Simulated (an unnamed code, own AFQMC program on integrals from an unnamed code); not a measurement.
**TiSi (singlet): quantum Monte Carlo beside coupled cluster at distance Ti1–Si2 = 3.578 Å, def2-SVP**

How near does AFQMC come to the top of the ladder for TiSi (singlet)?

Program: unnamed code, Gaussian basis, and an in-house AFQMC program on its integrals; all values are calculated. Level of theory: def2-SVP, frozen cores. These are calculated values, not measurements.

The runs, in order: PBE (unrestricted); r2SCAN (unrestricted); PBE0 (unrestricted); B3LYP (unrestricted); B2PLYP (unrestricted); CCSD(T) on RHF; CCSDT(Q) on RHF; Phaseless AFQMC, CISD trial on RHF; Phaseless AFQMC, single-determinant trial on RHF; UHF; CCSD(T) on UHF; Phaseless AFQMC, CISD trial on UHF; Phaseless AFQMC, single-determinant trial on UHF.

16 further runs of the same task are left out: 16 that didn't finish.

### 1 The geometry

The geometry derives from a PBE0/def2-TZVP stationary point (not a proven minimum). One bond is set to the value named and the two fragments are kept rigid.

2 atoms, charge 0, spin multiplicity 1.

Atoms are counted from 1 here; the program's logs count them from 0.

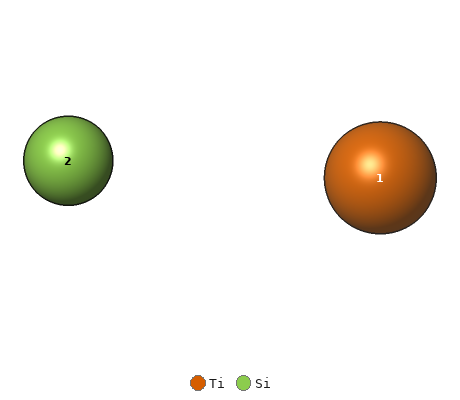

The structure; titanium orange, silicon green; atoms are numbered from 1 in the order of the file.

As a file:

```xyz
2
charge 0, multiplicity 1
Ti    0.0000    0.0000    0.0000
Si    0.0000    0.0000    3.5780
```

### 2 PBE (unrestricted)

Contents of in.yaml:

```yaml
crystal:
  periodic: [false, false, false]
  atoms:
    - {symbol: Ti, position_ang: [0.000000, 0.000000, 0.000000]}
    - {symbol: Si, position_ang: [0.000000, 0.000000, 3.578000]}
basis:
  gaussian: {orbitals: def2-SVP}
magnetization: {spin_polarized: true, initial_magnetization: 0}
hamiltonian: {xc: {name: PBE}}
output: {orbitals: {seedname: orbitals}}
```

Launch:

```sh
dft run in.yaml --threads 1 --pin off --events-out ev --progress --plain --max-ram 1382MiB
```

Standard output (excerpt; [...] marks lines left out):

```text
Functional definition: PBE
  name "PBE"
  cite "Perdew, Burke & Ernzerhof, Phys. Rev. Lett. 77, 3865 (1996) doi:10.1103/PhysRevLett.77.3865"
  parent pbe
[...]
576 factors; their error is unknown
[...]
mean field -30970.81354853 eV, -1138.1564051371 hartree, gradient 6.0e-6 eV, S^2 2.263352; 35 other end points of the search recorded, 0 dependent functions left out
reference -30970.81358884 eV, -1138.1564066185 hartree; 18, 18 occupied and 31, 31 virtual orbitals, 576 factors
Total energy: -30970.81358884 eV, -1138.1564066185 hartree
```

Wall time 76 s (1 thread of Arm Neoverse V1, shared host).

From the report: ⟨S²⟩ of the determinant 2.263 (pure singlet: 0.00). The determinant is far from a pure spin state, so its energy mixes those of several spin states (harmless only where they are near-degenerate, as at dissociation).

### 3 r2SCAN (unrestricted)

Changes to in.yaml since step 2:

```diff
@@ -8,3 +8,2 @@
 magnetization: {spin_polarized: true, initial_magnetization: 0}
-hamiltonian: {xc: {name: PBE}}
-output: {orbitals: {seedname: orbitals}}
+hamiltonian: {xc: {name: r2SCAN}}
```

The command is unchanged.

Standard output (excerpt; [...] marks lines left out):

```text
Functional definition: r2SCAN
  name "r2SCAN"
  cite "Furness, Kaplan, Ning, Perdew & Sun, J. Phys. Chem. Lett. 11, 8208 (2020) doi:10.1021/acs.jpclett.0c02405"
  cite "Furness, Kaplan, Ning, Perdew & Sun, J. Phys. Chem. Lett. 11, 9248 (2020) doi:10.1021/acs.jpclett.0c03077"
  parent r2scan
[...]
576 factors; their error is unknown
[...]
mean field -30979.44429986 eV, -1138.4735793983 hartree, gradient 8.3e-6 eV, S^2 2.669956; 24 other end points of the search recorded, 0 dependent functions left out
reference -30979.44431785 eV, -1138.4735800593 hartree; 18, 18 occupied and 31, 31 virtual orbitals, 576 factors
Total energy: -30979.44431785 eV, -1138.4735800593 hartree
```

It took 2.8 min on 1 thread of Arm Neoverse V1, shared host.

From the report: ⟨S²⟩ of the determinant 2.670 (pure singlet: 0.00). The determinant is far from a pure spin state, so its energy mixes those of several spin states (harmless only where they are near-degenerate, as at dissociation).

### 4 PBE0 (unrestricted)

Changes to in.yaml since step 3:

```diff
@@ -8,2 +8,3 @@
 magnetization: {spin_polarized: true, initial_magnetization: 0}
-hamiltonian: {xc: {name: r2SCAN}}
+hamiltonian: {xc: {name: PBE0}}
+output: {orbitals: {seedname: orbitals}}
```

The command is unchanged.

Standard output (excerpt; [...] marks lines left out):

```text
Functional definition: PBE0
  name "PBE0"
  cite "Adamo & Barone, J. Chem. Phys. 110, 6158 (1999) doi:10.1063/1.478522"
  cite "Perdew, Burke & Ernzerhof, Phys. Rev. Lett. 77, 3865 (1996) doi:10.1103/PhysRevLett.77.3865"
  parent pbe
[...]
516 factors; integrals over basis functions are off by at most 3.7e-4 eV
[...]
mean field -30972.36145247 eV, -1138.2132895576 hartree, gradient 7.9e-6 eV, S^2 2.440214; 30 other end points of the search recorded, 0 dependent functions left out
reference -30972.36148168 eV, -1138.2132906311 hartree; 18, 18 occupied and 31, 31 virtual orbitals, 516 factors
Total energy: -30972.36148168 eV, -1138.2132906311 hartree
```

Wall time 94 s (1 thread of Arm Neoverse V1, shared host).

From the report: ⟨S²⟩ of the determinant 2.440 (pure singlet: 0.00). The determinant is far from a pure spin state, so its energy mixes those of several spin states (harmless only where they are near-degenerate, as at dissociation).

### 5 B3LYP (unrestricted)

Changes to in.yaml since step 4:

```diff
@@ -8,3 +8,2 @@
 magnetization: {spin_polarized: true, initial_magnetization: 0}
-hamiltonian: {xc: {name: PBE0}}
-output: {orbitals: {seedname: orbitals}}
+hamiltonian: {xc: {name: B3LYP}}
```

Launched as before.

Standard output (excerpt; [...] marks lines left out):

```text
Functional definition: B3LYP
  name "B3LYP"
  cite "Stephens, Devlin, Chabalowski & Frisch, J. Phys. Chem. 98, 11623 (1994) doi:10.1021/j100096a001"
  cite "Becke, Phys. Rev. A 38, 3098 (1988) doi:10.1103/PhysRevA.38.3098"
  cite "Lee, Yang & Parr, Phys. Rev. B 37, 785 (1988) doi:10.1103/PhysRevB.37.785"
  cite "Vosko, Wilk & Nusair, Can. J. Phys. 58, 1200 (1980) doi:10.1139/p80-159"
[...]
516 factors; integrals over basis functions are off by at most 3.7e-4 eV
[...]
mean field -30982.10378959 eV, -1138.5713138431 hartree, gradient 6.6e-6 eV, S^2 2.124424; 26 other end points of the search recorded, 0 dependent functions left out
reference -30982.10399701 eV, -1138.5713214656 hartree; 18, 18 occupied and 31, 31 virtual orbitals, 516 factors
Total energy: -30982.10399701 eV, -1138.5713214656 hartree
```

Run time: 1.9 min. Hardware: 1 thread of Arm Neoverse V1, shared host.

From the report: ⟨S²⟩ of the determinant 2.124 (pure singlet: 0.00). The determinant is far from a pure spin state, so its energy mixes those of several spin states (harmless only where they are near-degenerate, as at dissociation).

### 6 B2PLYP (unrestricted)

Changes to in.yaml since step 5:

```diff
@@ -8,2 +8,3 @@
 magnetization: {spin_polarized: true, initial_magnetization: 0}
-hamiltonian: {xc: {name: B3LYP}}
+hamiltonian: {xc: {name: B2PLYP}}
+correlation: {electrons: outside_noble_gas}
```

Same command.

Standard output (excerpt; [...] marks lines left out):

```text
Functional definition: B2PLYP
  name "B2PLYP"
  cite "Grimme, J. Chem. Phys. 124, 034108 (2006) doi:10.1063/1.2148954"
  cite "Becke, Phys. Rev. A 38, 3098 (1988) doi:10.1103/PhysRevA.38.3098"
  cite "Lee, Yang & Parr, Phys. Rev. B 37, 785 (1988) doi:10.1103/PhysRevB.37.785"
[...]
516 factors; integrals over basis functions are off by at most 3.7e-4 eV
[...]
mean field -30970.20675432 eV, -1138.1341058613 hartree, gradient 9.3e-10 eV, S^2 2.214067; 21 other end points of the search recorded, 0 dependent functions left out
14 core orbitals not correlated: weight in the atoms' cores, before any rotation towards them, 1.000 or more for the frozen orbitals, at most 0.000 for the correlated occupied ones
reference -30970.20688451 eV, -1138.1341106456 hartree; 4, 4 occupied and 31, 31 virtual orbitals, 516 factors
second order -2.72669373 eV of doubles, -0.00000000 eV of singles
Total energy: -30970.94309182 eV, -1138.1611657651 hartree
```

Run time: 5 min. Hardware: 1 thread of Arm Neoverse V1, shared host.

From the report: ⟨S²⟩ of the determinant 2.214 (pure singlet: 0.00). The determinant is far from a pure spin state, so its energy mixes those of several spin states (harmless only where they are near-degenerate, as at dissociation).

### 7 CCSD(T) on RHF

Contents of in.yaml:

```yaml
crystal:
  periodic: [false, false, false]
  atoms:
    - {symbol: Ti, position_ang: [0.000000, 0.000000, 0.000000]}
    - {symbol: Si, position_ang: [0.000000, 0.000000, 3.578000]}
basis:
  gaussian: {orbitals: def2-SVP}
magnetization: {spin_polarized: false}
correlation: {method: ccsd_t, electrons: outside_noble_gas, hamiltonian_folder: ham}
```

The command is unchanged.

Standard output (excerpt; [...] marks lines left out):

```text
Functional definition: HF
  name "HF"
  cite "Fock, Z. Phys. 61, 126 (1930) doi:10.1007/BF01340294"
  parent pbe
[...]
516 factors; integrals over basis functions are off by at most 3.7e-4 eV
[...]
mean field -30936.57142725 eV, -1136.8980303903 hartree, gradient 5.1e-9 eV, S^2 0.000000; 31 other end points of the search recorded, 0 dependent functions left out; unrestricted orbitals would lower it
[...]
determinant -30936.57142725 eV, -1136.8980303903 hartree, with singles and doubles -30940.63759671 eV, -1137.0474593618 hartree
determinant -30936.55549482 eV, -1136.8974448840 hartree, with singles and doubles -30940.70100643 eV, -1137.0497896259 hartree
determinant -30936.55227465 eV, -1136.8973265449 hartree, with singles and doubles -30940.62154935 eV, -1137.0468696322 hartree
determinant -30936.55166342 eV, -1136.8973040827 hartree, with singles and doubles -30940.61469488 eV, -1137.0466177349 hartree
[...]
determinant -30936.35804391 eV, -1136.8901886970 hartree, with singles and doubles -30940.54056932 eV, -1137.0438936708 hartree
determinant -30936.34286674 eV, -1136.8896309465 hartree, with no singles and doubles
unrestricted determinant -30940.93159550 eV, -1137.0582636180 hartree, S^2 2.6642
14 core orbitals not correlated: weight in the atoms' cores, before any rotation towards them, 1.000 or more for the frozen orbitals, at most 0.000 for the correlated occupied ones
reference -30936.54249692 eV, -1136.8969672201 hartree; 4, 4 occupied and 31, 31 virtual orbitals, 516 factors
second order -2.66730062 eV of doubles, -0.00000000 eV of singles
cycle   1  -4.37980959 eV  change    4.2e-7 eV  update   7.3e-6
[...]
cycle  11  -4.37980172 eV  change    1.8e-7 eV  update   4.9e-6
perturbative correction -0.35826093 eV, -0.0131658464 hartree
WARN: the results are in doubt because among natural orbitals the method converges to other amplitudes
Total energy: -30941.28055957 eV, -1137.0710878110 hartree
In doubt: among natural orbitals the method converges to other amplitudes
```

It took 58 s on 1 thread of Arm Neoverse V1, shared host.

From the report: correlation -4.7381 eV; T1 0.079; largest double amplitude 0.42. The program marks this result as in doubt; its last lines say why.

This run also writes the integrals to the folder ham.

### 8 CCSDT(Q) on RHF

Changes to in.yaml since step 7:

```diff
@@ -8,2 +8,2 @@
 magnetization: {spin_polarized: false}
-correlation: {method: ccsd_t, electrons: outside_noble_gas, hamiltonian_folder: ham}
+correlation: {method: ccsdt_q, electrons: outside_noble_gas}
```

The command is unchanged.

Standard output:

```text
Functional definition: HF
  name "HF"
  cite "Fock, Z. Phys. 61, 126 (1930) doi:10.1007/BF01340294"
  parent pbe
  exchange = exact_x
  correlation = 0
825 factors; integrals over basis functions are off by at most 1.6e-7 eV
mean field evaluation 1: about -30903.9743 eV, gradient 4.4e1 eV
mean field evaluation 2: about -30903.9893 eV, gradient 4.4e1 eV
mean field evaluation 4: about -30663.8112 eV, gradient 2.2e2 eV
mean field evaluation 8: about -30930.5797 eV, gradient 8.6e0 eV
mean field evaluation 16: about -30936.5375 eV, gradient 3.4e-4 eV
mean field evaluation 32: about -30936.5520 eV, gradient 1.2e0 eV
mean field evaluation 64: about -30936.5646 eV, gradient 4.8e-2 eV
mean field evaluation 96: about -30936.5689 eV, gradient 5.0e-2 eV
mean field evaluation 128: about -30930.5689 eV, gradient 8.7e0 eV
mean field evaluation 160: about -30936.5523 eV, gradient 9.2e-4 eV
mean field evaluation 192: about -30936.5715 eV, gradient 2.2e-4 eV
mean field evaluation 224: about -30936.3581 eV, gradient 1.2e-6 eV
mean field evaluation 256: about -30936.3581 eV, gradient 2.4e-6 eV
mean field evaluation 288: about -30936.5547 eV, gradient 3.4e-1 eV
mean field evaluation 320: about -30936.5471 eV, gradient 2.5e-1 eV
mean field evaluation 352: about -30936.5470 eV, gradient 2.5e-1 eV
mean field evaluation 384: about -30933.1150 eV, gradient 2.5e1 eV
mean field evaluation 416: about -30936.5703 eV, gradient 1.9e-2 eV
mean field evaluation 448: about -30936.5609 eV, gradient 6.4e-2 eV
mean field evaluation 480: about -30936.5523 eV, gradient 3.3e-4 eV
mean field evaluation 512: about -30936.3581 eV, gradient 3.2e-4 eV
mean field evaluation 544: about -30936.5326 eV, gradient 6.7e-1 eV
mean field evaluation 576: about -30936.5412 eV, gradient 6.1e-3 eV
mean field evaluation 608: about -30936.5412 eV, gradient 2.1e-5 eV
mean field evaluation 640: about -30936.3150 eV, gradient 2.1e-1 eV
mean field evaluation 672: about -30936.5091 eV, gradient 2.0e-2 eV
mean field evaluation 704: about -30936.3128 eV, gradient 4.8e0 eV
mean field evaluation 736: about -30936.1684 eV, gradient 6.4e0 eV
mean field evaluation 768: about -30936.5507 eV, gradient 3.9e-2 eV
mean field evaluation 800: about -30930.7463 eV, gradient 7.3e0 eV
mean field evaluation 832: about -30927.4164 eV, gradient 2.8e1 eV
mean field evaluation 864: about -30936.5412 eV, gradient 5.0e-2 eV
mean field evaluation 896: about -30936.5409 eV, gradient 9.0e-2 eV
mean field evaluation 928: about -30936.4469 eV, gradient 1.6e-3 eV
mean field evaluation 960: about -30936.5375 eV, gradient 4.6e-4 eV
mean field evaluation 992: about -30935.9047 eV, gradient 3.9e0 eV
mean field evaluation 1024: about -30936.3258 eV, gradient 9.8e-1 eV
mean field evaluation 1056: about -30936.4301 eV, gradient 2.2e0 eV
mean field evaluation 1088: about -30930.2350 eV, gradient 1.9e1 eV
mean field evaluation 1120: about -30933.2069 eV, gradient 7.9e0 eV
mean field evaluation 1152: about -30932.4665 eV, gradient 9.3e0 eV
mean field evaluation 1184: about -30936.1047 eV, gradient 4.1e0 eV
mean field evaluation 1216: about -30936.5091 eV, gradient 5.5e-4 eV
mean field evaluation 1248: about -30936.3416 eV, gradient 2.0e-1 eV
mean field evaluation 1280: about -30931.5913 eV, gradient 5.4e0 eV
mean field evaluation 1312: about -30936.3581 eV, gradient 2.0e-2 eV
mean field evaluation 1344: about -30936.5425 eV, gradient 1.8e-3 eV
mean field evaluation 1376: about -30936.0774 eV, gradient 3.9e-1 eV
mean field evaluation 1408: about -30936.5715 eV, gradient 1.7e-2 eV
mean field evaluation 1440: about -30926.9229 eV, gradient 3.9e1 eV
mean field evaluation 1472: about -30936.5500 eV, gradient 3.0e-1 eV
mean field evaluation 1504: about -30936.1135 eV, gradient 5.1e0 eV
mean field evaluation 1536: about -30930.1297 eV, gradient 1.1e0 eV
mean field evaluation 1568: about -30936.5425 eV, gradient 2.3e-2 eV
mean field evaluation 1600: about -30930.7868 eV, gradient 5.7e0 eV
mean field evaluation 1632: about -30913.6747 eV, gradient 2.6e1 eV
mean field evaluation 1664: about -30936.5416 eV, gradient 4.2e-2 eV
mean field evaluation 1696: about -30936.3581 eV, gradient 2.6e-6 eV
mean field -30936.57146609 eV, -1136.8980318176 hartree, gradient 2.3e-9 eV, S^2 0.000000; 31 other end points of the search recorded, 0 dependent functions left out; unrestricted orbitals would lower it
[... 28 lines left out ...]
determinant -30936.57146609 eV, -1136.8980318176 hartree, with singles and doubles -30940.63772549 eV, -1137.0474640942 hartree
determinant -30936.55552277 eV, -1136.8974459112 hartree, with singles and doubles -30940.70109619 eV, -1137.0497929247 hartree
determinant -30936.55231712 eV, -1136.8973281057 hartree, with singles and doubles -30940.62167372 eV, -1137.0468742026 hartree
determinant -30936.55170595 eV, -1136.8973056456 hartree, with singles and doubles -30940.61481667 eV, -1137.0466222108 hartree
determinant -30936.54252629 eV, -1136.8969682993 hartree, with singles and doubles -30940.62647715 eV, -1137.0470507256 hartree
determinant -30936.54123108 eV, -1136.8969207013 hartree, with singles and doubles -30940.62586715 eV, -1137.0470283083 hartree
determinant -30936.54123107 eV, -1136.8969207011 hartree, with singles and doubles -30940.62586546 eV, -1137.0470282463 hartree
determinant -30936.53747288 eV, -1136.8967825902 hartree, with singles and doubles -30940.60462827 eV, -1137.0462477937 hartree
determinant -30936.50909012 eV, -1136.8957395428 hartree, with singles and doubles -30940.55642677 eV, -1137.0444764215 hartree
determinant -30936.47047614 eV, -1136.8943205053 hartree, with singles and doubles -30940.51822875 eV, -1137.0430726700 hartree
determinant -30936.44691122 eV, -1136.8934545103 hartree, with singles and doubles -30940.55598481 eV, -1137.0444601798 hartree
determinant -30936.35806236 eV, -1136.8901893752 hartree, with singles and doubles -30940.34587277 eV, -1137.0367387046 hartree
determinant -30936.34289972 eV, -1136.8896321582 hartree, with singles and doubles -30940.40746661 eV, -1137.0390022364 hartree
determinant -30936.01011496 eV, -1136.8774025440 hartree, with singles and doubles -30940.13679502 eV, -1137.0290552389 hartree
determinant -30936.57146609 eV, -1136.8980318176 hartree, with no singles and doubles
determinant -30936.55552277 eV, -1136.8974459112 hartree, with no singles and doubles
determinant -30936.55231712 eV, -1136.8973281057 hartree, with no singles and doubles
determinant -30936.55170595 eV, -1136.8973056456 hartree, with no singles and doubles
determinant -30936.54252629 eV, -1136.8969682993 hartree, with singles and doubles -30940.92245482 eV, -1137.0579277040 hartree
determinant -30936.54123108 eV, -1136.8969207013 hartree, with singles and doubles -30940.92432325 eV, -1137.0579963677 hartree
determinant -30936.54123107 eV, -1136.8969207011 hartree, with singles and doubles -30940.92434672 eV, -1137.0579972303 hartree
determinant -30936.53747288 eV, -1136.8967825902 hartree, with singles and doubles -30940.87360333 eV, -1137.0561324451 hartree
determinant -30936.50909012 eV, -1136.8957395428 hartree, with singles and doubles -30940.75400810 eV, -1137.0517374014 hartree
determinant -30936.47047614 eV, -1136.8943205053 hartree, with no singles and doubles
determinant -30936.44691122 eV, -1136.8934545103 hartree, with no singles and doubles
determinant -30936.35806236 eV, -1136.8901893752 hartree, with singles and doubles -30940.54068514 eV, -1137.0438979271 hartree
determinant -30936.34289972 eV, -1136.8896321582 hartree, with no singles and doubles
[... 1 line left out ...]
unrestricted determinant -30940.93165822 eV, -1137.0582659228 hartree, S^2 2.6642
14 core orbitals not correlated: weight in the atoms' cores, before any rotation towards them, 1.000 or more for the frozen orbitals, at most 0.000 for the correlated occupied ones
[... 1 line left out ...]
second order -2.66653577 eV of doubles, -0.00000000 eV of singles
[... 329 lines left out ...]
the amplitudes didn't converge, or were refused; trying again from the screening CCSD amplitudes
[... 370 lines left out ...]
Error: not converged in 300 cycles: update norm 3.852e-3, energy change -8.656e-5 eV, smallest ratio of the change in the update to the step in singles and doubles: 1.2e-2
```

Run time: 2.4 min. Hardware: 1 thread of Arm Neoverse V1, shared host.

The run did not converge; it gives no energy for the table.

### 9 Phaseless AFQMC, CISD trial on RHF

It reads the integrals that the CCSD(T) run on this determinant wrote.

Launch:

```sh
afqmc ham --method phaseless --trial cisd --walkers 60 --populations 1 --least-time 40 --time-step 0.005 --steps-per-block 50 --equilibration-blocks 40 --max-blocks 300 --target-error 0.00068 --factor-cut 1e-05 --seed 7608 --release-times 0.24,0.6,1.2,2,3,4.2 --release-step 0.04 --release-every 4 --taylor-order 6
```

Standard output:

```text
orbitals 35  electrons 4 4  factors 266 of 516
reference energy -1136.89696722 Eh
Error: the cluster equations did not converge
```

Hardware: 1 thread of Arm Neoverse V1, shared host.

No energy. The run doesn't count as converged. Caveats: other amplitudes.

(Part 1 of 2 ends here.)
